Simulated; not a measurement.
# HfO2: geometry relaxation (part 1 of 2)

The run: geometry relaxation of HfO2 (3 atoms in the cell). Method and program: DFT, PBE, plane waves, PAW, no spin polarisation.

The structure derives from an entry of the Crystallography Open Database. Figures and captions count atoms from 1; the log counts them from 0 in places.

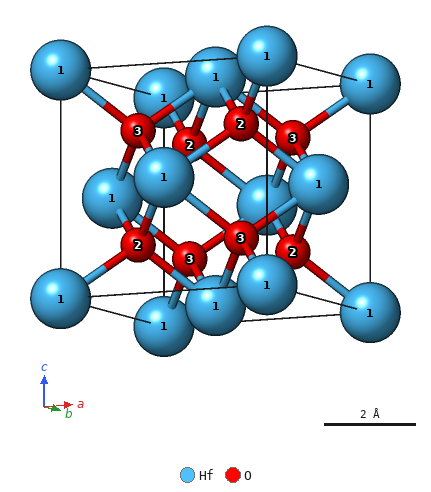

Figure 1. The input geometry (ball-and-stick view of the cell 4 times as large as that of the calculation, set on its symmetry axes, seen at an oblique angle; atoms are numbered from 1 in the order of the input). Near neighbours in the crystal (not all of them lie inside the picture): Hf has 8 O at 2.21 Å; O has 4 Hf at 2.21 Å.

### The input
```yaml
crystal:
  lattice:
    - [0.0, 2.5488057612, 2.5488057612]
    - [2.5488057612, 0.0, 2.5488057612]
    - [2.5488057612, 2.5488057612, 0.0]
  atoms:
    - { symbol: Hf, position: [0.0, 0.0, 0.0] }
    - { symbol: O, position: [0.25, 0.25, 0.25] }
    - { symbol: O, position: [0.75, 0.75, 0.75] }
basis:
  ecutwfc: 420
kpoints:
  mp_grid: { grid: [8, 8, 8] }
hamiltonian:
  xc: pbe
scf:
  occupations: { method: fixed }
  lower_state_search: standard
output:
  forces: true
  eigenvalues: true
  stress: true
relax:
  adjacent_minimum: "off"
  f_tol: 0.001
  max_steps: 60
  cell: { stress_tol: 0.02, p_target: -3.0 }
```

Hardware: 1 thread of AMD EPYC (Zen 3), 32 GiB of memory available, shared host.

Launched with:
```bash
dft run input.yaml --threads 1 --pin off --max-ram 3072MiB --backend cpu --events-out ev --progress --plain --runs-dir out
```

### The program's output
```
Engine: dft, x86_64-unknown-linux-gnu
Pseudopotentials: kind: paw
Pseudopotential: Hf, paw, valence charge 26, recommended cutoff 420 eV (normal), Hf.paw
Pseudopotential: O, paw, valence charge 6, recommended cutoff 420 eV (normal), O.paw
Functional definition: PBE
  parameter kappa = 0.804
  parameter beta = 0.06672455060314922
  exchange = pbe_x(kappa = kappa, mu = beta*pi^2/3)
  correlation = pbe_c(beta = beta)
Crystal: 3 atoms, lattice volume = 33.116 Å³
Basis set: ecut = 420 eV, 645 PW (Γ), exchange–correlation on 50×50×50 points (8 copies of the dense FFT grid, shifted against one another)
Bands: 23, of which v1, the nominal top of the filled ones, is band 19 counted from 1 (18 counted from 0)
Symmetry: 48 space group operations
Space group: Fm-3m (ITA 225), of the structure as read, at distance tolerance 3.2e-5 Å
k-points: 29 of 512
Non-local potential: Hf, projectors of the file, l = 0: 3, l = 1: 2, l = 2: 2, l = 3: 3
Non-local potential: O, projectors of the file, l = 0: 2, l = 1: 2, l = 2: 1
PAW form: soft (Blöchl's): semilocal exchange-correlation on the pseudo side does not see the compensation charge
PAW one-centre angular grid: Hf, 590 points (default); XC on 64 Gauss nodes
PAW one-centre angular grid: O, 110 points (default); XC on 64 Gauss nodes
Initial density: superposition of atomic densities (neutral atoms: chi_scale 0, normalization atom), corrected by the library's trained network
Initial wavefunctions: pseudopotential atomic-orbital guess
Functional: x = pbe(κ = 0.804, μ = 0.2195149727645171), c = pbe(β = 0.06672455060314922)
SCF iter   1: F=—  HF=-16861.408999 eV  |F-HF|=—  |Δ(HF+E_count)|=         —  Δρ=2.42e-3  dr2=1.38e-3  ethr=1.77e-3  ⟨swp⟩=4.0  Hψ=2189  notcnv=0  defer=57
preconditioner: auto → none  [insulator: Δε(μ)=3.764 eV  Ē_g=18.198 eV  n_scr=14 (ndim 8)  ℏωp=38.7 eV  f_vac=0.064  ε∞_Penn≈5.5]
SCF iter   2: F=—  HF=-16861.409935 eV  |F-HF|=—  |Δ(HF+E_count)|=   9.36e-4  Δρ=1.82e-3  dr2=7.76e-4  ethr=3.64e-6  ⟨swp⟩=2.0  Hψ=1440  notcnv=0  defer=58
SCF iter   3: F=—  HF=-16861.409844 eV  |F-HF|=—  |Δ(HF+E_count)|=   9.11e-5  Δρ=6.87e-4  dr2=5.97e-5  ethr=2.04e-6  ⟨swp⟩=2.0  Hψ=1042  notcnv=0  defer=58
SCF iter   4: F=—  HF=-16861.410124 eV  |F-HF|=—  |Δ(HF+E_count)|=   2.80e-4  Δρ=1.08e-4  dr2=3.23e-6  ethr=1.57e-7  ⟨swp⟩=2.0  Hψ=1238  notcnv=0  defer=53
SCF iter   5: F=—  HF=-16861.410123 eV  |F-HF|=—  |Δ(HF+E_count)|=   6.10e-7  Δρ=5.41e-5  dr2=6.51e-7  ethr=8.50e-9  ⟨swp⟩=2.0  Hψ=1024  notcnv=0  defer=53
SCF iter   6: F=-16861.410123 eV  HF=-16861.410123 eV  |F-HF|=3.37e-8  |Δ(HF+E_count)|=   1.02e-7  Δρ=2.32e-5  dr2=9.44e-8  ethr=2.63e-10  ⟨swp⟩=6.3  Hψ=3500  notcnv=0
SCF 1 converged in 6 iterations: F = -16861.410123 eV  dr2 = 9.44e-8
  greatest PAW one-centre occupation: 0.999 electrons in one spin orbital (limit 2), on the Hf atom at site 0 (counted from 0), in its partial waves of l = 3
relax step   1: F+E_penalty+E_count = -16861.41012326 eV  Δ(F+E_penalty+E_count) = +0.000e0 eV  max|allowed force component| = 1.349e-18 eV/Å  Δτ_max = 0.0000 Å  P = -0.005 GPa  Ω = 33.116 Å³  (6 SCF iters, dr2 threshold 1.00e-7 eV, accepted)
Crystal: 3 atoms, lattice volume = 33.593 Å³
Initial density: handed on by an earlier stage of this run
Initial wavefunctions: those handed on with the density
iter 1 solved again at ethr=3.31e-6 eV; its pass at ethr=3.10e-3 eV (dr2=1.26e-3 eV) is discarded
SCF iter   1: F=—  HF=-16861.402362 eV  |F-HF|=—  |Δ(HF+E_count)|=         —  Δρ=1.90e-3  dr2=1.05e-3  ethr=3.31e-6  ⟨swp⟩=2.0  Hψ=3026  notcnv=0  defer=57
preconditioner: auto → none  [insulator: Δε(μ)=3.706 eV  Ē_g=18.126 eV  n_scr=14 (ndim 8)  ℏωp=38.4 eV  f_vac=0.071  ε∞_Penn≈5.5]
SCF iter   2: F=—  HF=-16861.402109 eV  |F-HF|=—  |Δ(HF+E_count)|=   2.53e-4  Δρ=7.42e-4  dr2=1.80e-4  ethr=2.77e-6  ⟨swp⟩=2.0  Hψ=1152  notcnv=0  defer=58
SCF iter   3: F=—  HF=-16861.402186 eV  |F-HF|=—  |Δ(HF+E_count)|=   7.76e-5  Δρ=4.63e-4  dr2=6.35e-5  ethr=4.75e-7  ⟨swp⟩=2.0  Hψ=1060  notcnv=0  defer=32
SCF iter   4: F=—  HF=-16861.402177 eV  |F-HF|=—  |Δ(HF+E_count)|=   8.95e-6  Δρ=1.04e-4  dr2=1.74e-6  ethr=1.67e-7  ⟨swp⟩=2.0  Hψ=1101  notcnv=0  defer=5
SCF iter   5: F=—  HF=-16861.402178 eV  |F-HF|=—  |Δ(HF+E_count)|=   4.31e-7  Δρ=4.59e-5  dr2=3.52e-7  ethr=7.89e-10  ⟨swp⟩=7.0  Hψ=3382  notcnv=0
SCF iter   6: F=-16861.402178 eV  HF=-16861.402178 eV  |F-HF|=9.59e-9  |Δ(HF+E_count)|=   3.63e-7  Δρ=5.91e-6  dr2=6.06e-9  ethr=7.89e-10  ⟨swp⟩=5.0  Hψ=2899  notcnv=0
SCF 2 converged in 6 iterations: F = -16861.402178 eV  dr2 = 6.06e-9
relax step   2: F+E_penalty+E_count = -16861.40217804 eV  Δ(F+E_penalty+E_count) = +7.945e-3 eV  max|allowed force component| = 1.966e-17 eV/Å  Δτ_max = 0.0000 Å  P = -3.552 GPa  Ω = 33.593 Å³  energy of the carried Pulay correction = -2.588e-3 eV  (6 SCF iters, dr2 threshold 3.00e-7 eV, accepted)
Crystal: 3 atoms, lattice volume = 33.518 Å³
iter 1 solved again at ethr=7.80e-8 eV; its pass at ethr=3.10e-3 eV (dr2=2.96e-5 eV) is discarded
SCF iter   1: F=—  HF=-16861.404028 eV  |F-HF|=—  |Δ(HF+E_count)|=         —  Δρ=2.93e-4  dr2=2.47e-5  ethr=7.80e-8  ⟨swp⟩=2.0  Hψ=2952  notcnv=0  defer=1
preconditioner: auto → none  [insulator: Δε(μ)=3.717 eV  Ē_g=18.146 eV  n_scr=14 (ndim 8)  ℏωp=38.5 eV  f_vac=0.071  ε∞_Penn≈5.5]
SCF iter   2: F=—  HF=-16861.404124 eV  |F-HF|=—  |Δ(HF+E_count)|=   9.53e-5  Δρ=1.09e-4  dr2=3.89e-6  ethr=6.51e-8  ⟨swp⟩=2.0  Hψ=1102  notcnv=0  defer=1
SCF iter   3: F=—  HF=-16861.404123 eV  |F-HF|=—  |Δ(HF+E_count)|=   5.03e-7  Δρ=7.00e-5  dr2=1.43e-6  ethr=1.02e-8  ⟨swp⟩=2.0  Hψ=1037  notcnv=0  defer=1
SCF iter   4: F=-16861.404123 eV  HF=-16861.404123 eV  |F-HF|=1.38e-8  |Δ(HF+E_count)|=   2.14e-7  Δρ=1.64e-5  dr2=4.32e-8  ethr=7.89e-10  ⟨swp⟩=5.0  Hψ=3499  notcnv=0
SCF 3 converged in 4 iterations: F = -16861.404123 eV  dr2 = 4.32e-8
relax step   3: F+E_penalty+E_count = -16861.40412295 eV  Δ(F+E_penalty+E_count) = -1.945e-3 eV  max|allowed force component| = 2.082e-17 eV/Å  Δτ_max = 0.0000 Å  P = -3.008 GPa  Ω = 33.518 Å³  energy of the carried Pulay correction = -2.182e-3 eV  (4 SCF iters, dr2 threshold 3.00e-7 eV, accepted)
Initial wavefunctions: pseudopotential atomic-orbital guess (no wavefunctions were taken with the density)
iter 1 solved again at ethr=4.21e-8 eV; its pass at ethr=3.10e-3 eV (dr2=1.60e-5 eV) is discarded
SCF iter   1: F=—  HF=-16861.406322 eV  |F-HF|=—  |Δ(HF+E_count)|=         —  Δρ=1.85e-4  dr2=8.23e-7  ethr=4.21e-8  ⟨swp⟩=3.2  Hψ=4137  notcnv=0  defer=58
preconditioner: auto → none  [insulator: Δε(μ)=3.716 eV  Ē_g=18.145 eV  n_scr=14 (ndim 8)  ℏωp=38.5 eV  f_vac=0.071  ε∞_Penn≈5.5]
SCF iter   2: F=—  HF=-16861.406481 eV  |F-HF|=—  |Δ(HF+E_count)|=   1.59e-4  Δρ=9.11e-5  dr2=2.72e-7  ethr=2.16e-9  ⟨swp⟩=2.0  Hψ=1201  notcnv=0  defer=53
SCF iter   3: F=—  HF=-16861.406498 eV  |F-HF|=—  |Δ(HF+E_count)|=   1.69e-5  Δρ=3.57e-5  dr2=1.67e-7  ethr=7.17e-10  ⟨swp⟩=2.0  Hψ=1106  notcnv=0  defer=53
SCF iter   4: F=—  HF=-16861.406500 eV  |F-HF|=—  |Δ(HF+E_count)|=   1.57e-6  Δρ=7.23e-6  dr2=4.55e-9  ethr=4.41e-10  ⟨swp⟩=2.0  Hψ=1102  notcnv=0  defer=52
SCF iter   5: F=—  HF=-16861.406500 eV  |F-HF|=—  |Δ(HF+E_count)|=   6.53e-8  Δρ=1.34e-6  dr2=2.06e-10  ethr=1.20e-11  ⟨swp⟩=2.0  Hψ=1189  notcnv=0  defer=53
SCF iter   6: F=—  HF=-16861.406500 eV  |F-HF|=—  |Δ(HF+E_count)|=   1.22e-9  Δρ=3.88e-7  dr2=3.00e-11  ethr=1.00e-12  ⟨swp⟩=2.8  Hψ=1341  notcnv=0  defer=53
SCF iter   7: F=-16861.406500 eV  HF=-16861.406500 eV  |F-HF|=0.00e0  |Δ(HF+E_count)|=  1.46e-11  Δρ=1.04e-7  dr2=2.26e-12  ethr=1.00e-12  ⟨swp⟩=8.1  Hψ=3567  notcnv=0
SCF 4 converged in 7 iterations: F = -16861.406500 eV  dr2 = 2.26e-12
relax step   4: F+E_penalty+E_count = -16861.40649983 eV  Δ(F+E_penalty+E_count) = -2.377e-3 eV  max|allowed force component| = 2.217e-17 eV/Å  Δτ_max = 0.0000 Å  P = -2.895 GPa  Ω = 33.518 Å³  stress off target by 1.05e-1 GPa  SCF on the basis re-selected at this cell (its energy is not comparable with the rows above)  (7 SCF iters)
basis re-selected at this cell: Δ(F+E_penalty+E_count) = -2.377e-3 eV, ΔP = +0.113 GPa vs the last step (what re-selecting the basis moved, of the pressure what is left beyond the Pulay correction that the steps carried, after the strain that the cell walked since its last selection, with what the two solves' SCF thresholds leave and, on support functions, any second-order correction that the steps lacked; it is no measure of the basis error at this ecutwfc). This SCF's stress stands 1.05e-1 GPa from its target on what of the cell is left free (relax.cell.stress_tol is 2.00e-2 GPa) and its largest allowed force component is 2.22e-17 eV/Å (relax.f_tol is 1.00e-3 eV/Å): not within both, so this SCF does not close the relaxation
Crystal: 3 atoms, lattice volume = 33.533 Å³
iter 1 solved again at ethr=3.14e-9 eV; its pass at ethr=3.10e-3 eV (dr2=1.19e-6 eV) is discarded
SCF iter   1: F=—  HF=-16861.406052 eV  |F-HF|=—  |Δ(HF+E_count)|=         —  Δρ=5.95e-5  dr2=9.95e-7  ethr=3.14e-9  ⟨swp⟩=2.0  Hψ=2952  notcnv=0
preconditioner: auto → none  [insulator: Δε(μ)=3.714 eV  Ē_g=18.143 eV  n_scr=14 (ndim 8)  ℏωp=38.5 eV  f_vac=0.071  ε∞_Penn≈5.5]
SCF iter   2: F=—  HF=-16861.406155 eV  |F-HF|=—  |Δ(HF+E_count)|=   1.03e-4  Δρ=2.73e-5  dr2=2.42e-7  ethr=2.62e-9  ⟨swp⟩=2.0  Hψ=1189  notcnv=0
SCF iter   3: F=—  HF=-16861.406155 eV  |F-HF|=—  |Δ(HF+E_count)|=   4.51e-8  Δρ=1.39e-5  dr2=5.62e-8  ethr=6.36e-10  ⟨swp⟩=2.0  Hψ=1039  notcnv=0
SCF iter   4: F=-16861.406155 eV  HF=-16861.406155 eV  |F-HF|=1.69e-9  |Δ(HF+E_count)|=   6.93e-9  Δρ=3.41e-6  dr2=4.11e-9  ethr=7.30e-11  ⟨swp⟩=5.2  Hψ=2881  notcnv=0
SCF 5 converged in 4 iterations: F = -16861.406155 eV  dr2 = 4.11e-9
relax step   5: F+E_penalty+E_count = -16861.40615491 eV  Δ(F+E_penalty+E_count) = +3.449e-4 eV  max|allowed force component| = 2.486e-17 eV/Å  Δτ_max = 0.0000 Å  P = -2.998 GPa  Ω = 33.533 Å³  energy of the carried Pulay correction = -7.780e-5 eV  (4 SCF iters, dr2 threshold 2.77e-8 eV, accepted)
iter 1 solved again at ethr=3.79e-8 eV; its pass at ethr=3.10e-3 eV (dr2=1.44e-5 eV) is discarded
SCF iter   1: F=—  HF=-16861.406050 eV  |F-HF|=—  |Δ(HF+E_count)|=         —  Δρ=7.22e-6  dr2=1.31e-8  ethr=3.79e-8  ⟨swp⟩=3.2  Hψ=4149  notcnv=0  defer=58
preconditioner: auto → none  [insulator: Δε(μ)=3.715 eV  Ē_g=18.143 eV  n_scr=14 (ndim 8)  ℏωp=38.5 eV  f_vac=0.071  ε∞_Penn≈5.5]
SCF iter   2: F=—  HF=-16861.406155 eV  |F-HF|=—  |Δ(HF+E_count)|=   1.05e-4  Δρ=7.92e-6  dr2=1.75e-8  ethr=3.45e-11  ⟨swp⟩=3.0  Hψ=1562  notcnv=0  defer=51
SCF iter   3: F=—  HF=-16861.406155 eV  |F-HF|=—  |Δ(HF+E_count)|=   3.92e-9  Δρ=2.08e-6  dr2=9.22e-10  ethr=3.45e-11  ⟨swp⟩=2.0  Hψ=915  notcnv=0  defer=51
SCF iter   4: F=—  HF=-16861.406155 eV  |F-HF|=—  |Δ(HF+E_count)|=  4.44e-10  Δρ=4.95e-7  dr2=4.93e-11  ethr=2.43e-12  ⟨swp⟩=2.2  Hψ=1107  notcnv=0  defer=51
SCF iter   5: F=—  HF=-16861.406155 eV  |F-HF|=—  |Δ(HF+E_count)|=  2.91e-11  Δρ=5.25e-7  dr2=9.30e-11  ethr=1.00e-12  ⟨swp⟩=2.1  Hψ=1122  notcnv=0  defer=51
SCF iter   6: F=—  HF=-16861.406155 eV  |F-HF|=—  |Δ(HF+E_count)|=  1.46e-11  Δρ=1.71e-7  dr2=8.82e-12  ethr=1.00e-12  ⟨swp⟩=1.3  Hψ=677  notcnv=0  defer=51
SCF iter   7: F=-16861.406155 eV  HF=-16861.406155 eV  |F-HF|=0.00e0  |Δ(HF+E_count)|=    0.00e0  Δρ=4.37e-8  dr2=3.93e-13  ethr=1.00e-12  ⟨swp⟩=7.8  Hψ=3322  notcnv=0
SCF 6 converged in 7 iterations: F = -16861.406155 eV  dr2 = 3.93e-13
relax step   6: F+E_penalty+E_count = -16861.40615491 eV  Δ(F+E_penalty+E_count) = -2.008e-9 eV  max|allowed force component| = 2.274e-17 eV/Å  Δτ_max = 0.0000 Å  P = -2.996 GPa  Ω = 33.533 Å³  stress off target by 4.28e-3 GPa  SCF on the basis re-selected at this cell (its energy is not comparable with the rows above)  (7 SCF iters)
```

Timing: the run behind this (3 atoms in its input) took 6.1 s (wall time) on one thread of AMD EPYC 7R43 (Zen 3). The machine was shared, and the program was a development build.
